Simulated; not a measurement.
# C2H7InZn: a spread of methods and bases, part 2 of 2

Gaussian basis; the settings change from run to run.

**7. wB97M-V/def2-TZVPP**

Options: atoms shaken by 0.03 Å, relativity set to scalar, high accuracy.

Input file in.yaml:

```yaml
crystal:
  periodic: [false, false, false]
  atoms:
    - {symbol: C, position_ang: [-0.977490, 2.375928, -0.241511]}
    - {symbol: Zn, position_ang: [0.113098, 0.792872, -0.225873]}
    - {symbol: C, position_ang: [1.168674, -0.828729, -0.220984]}
    - {symbol: In, position_ang: [0.159695, -2.554944, 0.600453]}
    - {symbol: H, position_ang: [-1.238505, 2.743249, 0.754463]}
    - {symbol: H, position_ang: [-0.407608, 3.265351, -0.718485]}
    - {symbol: H, position_ang: [-1.829179, 2.273561, -0.837789]}
    - {symbol: H, position_ang: [1.582885, -1.009306, -1.188051]}
    - {symbol: H, position_ang: [2.088493, -0.671072, 0.467155]}
    - {symbol: H, position_ang: [0.161244, -2.895854, 2.311567]}
    - {symbol: H, position_ang: [-0.744392, -3.557466, -0.432830]}
basis:
  gaussian: {orbitals: def2-TZVPP}
hamiltonian: {xc: {name: wB97M-V}, pseudopotentials: {relativity: scalar}}
accuracy: high
output: {forces: true}
```

The run is started by

```sh
> dft run in.yaml --threads 4 --pin off --events-out ev --progress --plain --max-ram 10444MiB
```

What it wrote, shortened:

```text
Functional definition: wB97M-V
  name "wB97M-V"
  cite "Mardirossian & Head-Gordon, J. Chem. Phys. 144, 214110 (2016) doi:10.1063/1.4952647"
  cite "Becke, J. Chem. Phys. 107, 8554 (1997) doi:10.1063/1.475007"
  cite "Vydrov & Van Voorhis, J. Chem. Phys. 133, 244103 (2010) doi:10.1063/1.3521275"
  # Of w^i u^j: cxij and so on, Table III.
[...]
  gx(w, u) = 1 - cx + cx01*u + cx10*w
  gss(w, u) = css00 + css04*u^4 + css10*w + css20*w^2 + css43*w^4*u^3
  gos(w, u) = cos00 + cos10*w + (cos20 + cos21*u)*w^2 + (cos60 + cos61*u)*w^6
[...]
      + integral(e_c_pw_mod_opposite_spin*gos(b97_w_opposite, b97_u_opposite)) + vv10(b, c)
5037 factors; integrals over basis functions are off by at most 3.5e-8 eV
651 factors; integrals over basis functions are off by at most 8.4e-9 eV
[...]
Atom 1 at     0.113098     0.792872    -0.225873 Å, force     0.140411    -0.219817     0.025355 eV/Å
Atom 2 at     1.168674    -0.828729    -0.220984 Å, force     1.102212     0.327304     2.086816 eV/Å
Atom 3 at     0.159695    -2.554944     0.600453 Å, force     0.188618     0.381610     0.130225 eV/Å
Atom 4 at    -1.238505     2.743249     0.754463 Å, force    -0.150570    -0.226766    -0.082616 eV/Å
Atom 5 at    -0.407608     3.265351    -0.718485 Å, force    -0.663264    -1.426050     0.682950 eV/Å
Atom 6 at    -1.829179     2.273561    -0.837789 Å, force    -1.531144    -0.270579    -0.753871 eV/Å
Atom 7 at     1.582885    -1.009306    -1.188051 Å, force     0.064411    -0.263387    -0.851531 eV/Å
Atom 8 at     2.088493    -0.671072     0.467155 Å, force    -1.434283    -0.055256    -0.921358 eV/Å
Atom 9 at     0.161244    -2.895854     2.311567 Å, force     0.055369     0.109742    -0.265603 eV/Å
Atom 10 at    -0.744392    -3.557466    -0.432830 Å, force    -0.154238    -0.224719    -0.185206 eV/Å
Dipole moment:     0.121248     0.141964    -0.079789 e Å
```

Run time: 92 s. Hardware: 4 threads of Arm Neoverse V2, shared host; peak memory 3.1 GiB.

Largest force 3.030 eV/Å, dipole 0.98 D.

**8. CAM-B3LYP/def2-mTZVPP**

Input file in.yaml:

```yaml
crystal:
  periodic: [false, false, false]
  atoms:
    - {symbol: C, position_ang: [-0.951029, 2.404602, -0.285289]}
    - {symbol: Zn, position_ang: [0.128591, 0.791935, -0.239344]}
    - {symbol: C, position_ang: [1.196623, -0.824516, -0.188874]}
    - {symbol: In, position_ang: [0.148722, -2.518394, 0.578006]}
    - {symbol: H, position_ang: [-1.260140, 2.697859, 0.721427]}
    - {symbol: H, position_ang: [-0.394543, 3.237949, -0.721515]}
    - {symbol: H, position_ang: [-1.854113, 2.254707, -0.882788]}
    - {symbol: H, position_ang: [1.526604, -1.036564, -1.210741]}
    - {symbol: H, position_ang: [2.070906, -0.625980, 0.439015]}
    - {symbol: H, position_ang: [0.151511, -2.847912, 2.277853]}
    - {symbol: H, position_ang: [-0.763143, -3.533676, -0.487751]}
basis:
  gaussian: {orbitals: def2-mTZVPP}
hamiltonian: {xc: {name: CAM-B3LYP}}
```

Launched as before.

What it wrote, shortened:

```text
Functional definition: CAM-B3LYP
  name "CAM-B3LYP"
  cite "Yanai, Tew & Handy, Chem. Phys. Lett. 393, 51 (2004) doi:10.1016/j.cplett.2004.06.011"
  cite "Iikura, Tsuneda, Yanai & Hirao, J. Chem. Phys. 115, 3540 (2001) doi:10.1063/1.1383587"
  cite "Becke, Phys. Rev. A 38, 3098 (1988) doi:10.1103/PhysRevA.38.3098"
  cite "Lee, Yang & Parr, Phys. Rev. B 37, 785 (1988) doi:10.1103/PhysRevB.37.785"
  cite "Vosko, Wilk & Nusair, Can. J. Phys. 58, 1200 (1980) doi:10.1139/p80-159"
[...]
  # Exact exchange under (alpha + beta erf(omega r))/r, Becke's under what is left of 1/r.
[...]
1614 factors; their error is unknown
389 factors; integrals over basis functions are off by at most 1.7e-5 eV
[...]
mean field -55782.67511531 eV, -2049.9754996324 hartree, gradient 4.9e-5 eV, S^2 0.000000; 0 other end points of the search recorded, 0 dependent functions left out
reference -55782.67528235 eV, -2049.9755057709 hartree; 35, 35 occupied and 107, 107 virtual orbitals, 1614 factors
Total energy: -55782.67528235 eV, -2049.9755057709 hartree
```

Wall time 2 s (4 threads of Arm Neoverse V2, shared host); peak memory 0.38 GiB.

**9. SPW92/def2-SVPD**

Set apart from the defaults: multiplicity 3, a point charge of 0.50 e beside it.

Changes to in.yaml since step 8:

```diff
@@ -15,3 +15,5 @@
 basis:
-  gaussian: {orbitals: def2-mTZVPP}
-hamiltonian: {xc: {name: CAM-B3LYP}}
+  gaussian: {orbitals: def2-SVPD, point_charges: [{charge: 0.50, position_ang: [4.725, 0.231, 0.104]}]}
+magnetization: {spin_polarized: true, initial_magnetization: 2}
+hamiltonian: {xc: {name: SPW92}}
+output: {forces: true}
```

The command is unchanged.

What it wrote, shortened:

```text
Functional definition: SPW92
  name "SPW92"
  cite "Dirac, Proc. Camb. Phil. Soc. 26, 376 (1930) doi:10.1017/S0305004100016108"
  cite "Slater, Phys. Rev. 81, 385 (1951) doi:10.1103/PhysRev.81.385"
  cite "Perdew & Wang, Phys. Rev. B 45, 13244 (1992) doi:10.1103/PhysRevB.45.13244"
[...]
1518 factors; their error is unknown
[...]
mean field -55659.86967014 eV, -2045.4624827628 hartree, gradient 8.2e-6 eV, S^2 2.001725; 8 other end points of the search recorded, 0 dependent functions left out
[...]
reference -55659.86973402 eV, -2045.4624851106 hartree; 36, 34 occupied and 126, 128 virtual orbitals, 1518 factors
Total energy: -55659.86973402 eV, -2045.4624851106 hartree
Atom 0 at    -0.951029     2.404602    -0.285289 Å, force     0.259185    -0.128050    -0.062915 eV/Å
Atom 1 at     0.128591     0.791935    -0.239344 Å, force    -0.702797    -0.122836     0.266047 eV/Å
Atom 2 at     1.196623    -0.824516    -0.188874 Å, force     0.316725     1.326604    -0.435110 eV/Å
Atom 3 at     0.148722    -2.518394     0.578006 Å, force    -0.944725    -1.303461     0.653491 eV/Å
Atom 4 at    -1.260140     2.697859     0.721427 Å, force    -0.040249    -0.058901     0.619088 eV/Å
Atom 5 at    -0.394543     3.237949    -0.721515 Å, force     0.400977     0.285388    -0.228003 eV/Å
Atom 6 at    -1.854113     2.254707    -0.882788 Å, force    -0.398469    -0.329504    -0.350667 eV/Å
Atom 7 at     1.526604    -1.036564    -1.210741 Å, force     0.330616    -0.301610    -0.404539 eV/Å
Atom 8 at     2.070906    -0.625980     0.439015 Å, force     0.494550    -0.178139     0.247741 eV/Å
Atom 9 at     0.151511    -2.847912     2.277853 Å, force     0.221266     0.474265     0.098636 eV/Å
Atom 10 at    -0.763143    -3.533676    -0.487751 Å, force     0.066593     0.354575    -0.396600 eV/Å
Dipole moment:    -0.187602     0.676314    -0.225746 e Å
```

It took 11 s on 4 threads of Arm Neoverse V2, shared host; peak memory 0.51 GiB.

Largest force 1.737 eV/Å, dipole 3.54 D, ⟨S²⟩ 2.002.

**10. MP2/def2-TZVPP**

Set apart from the defaults: finite nuclei, correlated electrons set to all, the search for lower states set to off.

Changes to in.yaml since step 9:

```diff
@@ -15,5 +15,6 @@
 basis:
-  gaussian: {orbitals: def2-SVPD, point_charges: [{charge: 0.50, position_ang: [4.725, 0.231, 0.104]}]}
-magnetization: {spin_polarized: true, initial_magnetization: 2}
-hamiltonian: {xc: {name: SPW92}}
+  gaussian: {orbitals: def2-TZVPP, nuclear_model: gaussian}
+hamiltonian: {xc: {name: HF}}
+correlation: {method: mp2, electrons: all}
+scf: {lower_state_search: off}
 output: {forces: true}
```

Same command.

What it wrote, shortened:

```text
Functional definition: HF
  name "HF"
  cite "Fock, Z. Phys. 61, 126 (1930) doi:10.1007/BF01340294"
  parent pbe
[...]
1835 factors; integrals over basis functions are off by at most 1.0e-3 eV
[...]
mean field -55696.15781383 eV, -2046.7960474464 hartree, gradient 1.2e-6 eV, S^2 0.000000; 0 other end points of the search recorded, 0 dependent functions left out
reference -55696.15781383 eV, -2046.7960474464 hartree; 35, 35 occupied and 239, 239 virtual orbitals, 1835 factors
second order -44.82932935 eV of doubles, -0.00000000 eV of singles
[...]
Total energy: -55740.98714318 eV, -2048.4434949138 hartree
Atom 0 at    -0.951029     2.404602    -0.285289 Å, force     0.073020    -0.103173     0.001602 eV/Å
Atom 1 at     0.128591     0.791935    -0.239344 Å, force    -0.034306    -0.037097     0.020346 eV/Å
Atom 2 at     1.196623    -0.824516    -0.188874 Å, force    -0.122438     0.032959     0.031998 eV/Å
Atom 3 at     0.148722    -2.518394     0.578006 Å, force     0.000446     0.064917    -0.016189 eV/Å
Atom 4 at    -1.260140     2.697859     0.721427 Å, force     0.061475    -0.059510    -0.199227 eV/Å
Atom 5 at    -0.394543     3.237949    -0.721515 Å, force    -0.107742    -0.166058     0.085824 eV/Å
Atom 6 at    -1.854113     2.254707    -0.882788 Å, force     0.179386     0.028377     0.118861 eV/Å
Atom 7 at     1.526604    -1.036564    -1.210741 Å, force    -0.074061     0.011168     0.193407 eV/Å
Atom 8 at     2.070906    -0.625980     0.439015 Å, force    -0.171112    -0.061978    -0.100005 eV/Å
Atom 9 at     0.151511    -2.847912     2.277853 Å, force    -0.004757     0.068506    -0.377838 eV/Å
Atom 10 at    -0.763143    -3.533676    -0.487751 Å, force     0.200088     0.221888     0.241221 eV/Å
Dipole moment:     0.135368     0.167997    -0.086355 e Å
Checks for a lower state left out: starts, cluster_reference, orbital_swaps, neighbouring_geometries, increment
```

Run time: 20 s. Hardware: 4 threads of Arm Neoverse V2, shared host; peak memory 1 GiB.

Largest force 0.384 eV/Å, dipole 1.12 D.

**11. The runs in one table**

| level | charge | multiplicity | geometry | functions | energy (eV) | time |
| --- | --- | --- | --- | --- | --- | --- |
| B97M-V/ANO-RCC-VTZP | 0 | 1 | relaxed | 285 | -211046.038 | 5.6 min |
| PBEsol/def2-mTZVP | 0 | 1 | relaxed | 128 | -55717.235 | 2.2 s |
| BLYP/def2-SVP | 1 | 2 | relaxed | 120 | -55763.019 | 4.5 s |
| B97/def2-SVPD | -1 | 2 | relaxed | 162 | -55770.044 | 65 s |
| B97M-V/def2-TZVP | 0 | 1 | shaken | 202 | -55768.427 | 9.5 s |
| wB97M-V/def2-TZVPP | 0 | 1 | shaken | 274 | -56135.707 | 92 s |
| CAM-B3LYP/def2-mTZVPP | 0 | 1 | relaxed | 142 | -55782.675 | 2 s |
| SPW92/def2-SVPD | 0 | 3 | relaxed, point charge | 162 | -55659.870 | 11 s |
| MP2/def2-TZVPP | 0 | 1 | relaxed | 274 | -55740.987 | 20 s |

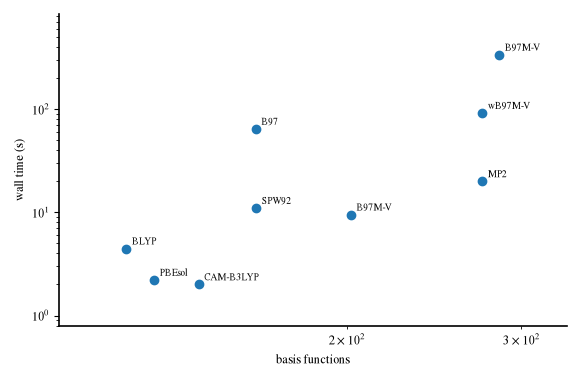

Wall time against the number of basis functions (shared host).

**12. Results**

This closing draws on all 2 parts.

| quantity | value |
| --- | --- |
| runs | 9 |
| quickest | CAM-B3LYP/def2-mTZVPP, 2 s |
| slowest | B97M-V/ANO-RCC-VTZP, 5.6 min |
| spread of total energies, same state and geometry | 155328.8 eV |
| dipole, same state and geometry | 1.12 to 1.23 D |

In words: B97M-V/ANO-RCC-VTZP took 169 times as long as CAM-B3LYP/def2-mTZVPP. The jobs differ in tasks and options as well as level. Total energies at one charge and spin differ by 155329 eV between levels, so only differences within one level mean anything. Some of these runs are scalar-relativistic and others not, which shifts the totals of all-electron atoms past neon by several eV an atom and more; core potentials, where a basis has them, take the core out of the total altogether. At the PBE0-D4/def2-TZVP geometry and in the same state, the sound runs without point charges leave forces up to 0.38 eV/Å (MP2/def2-TZVPP), against 3.0 eV/Å where the atoms were moved.
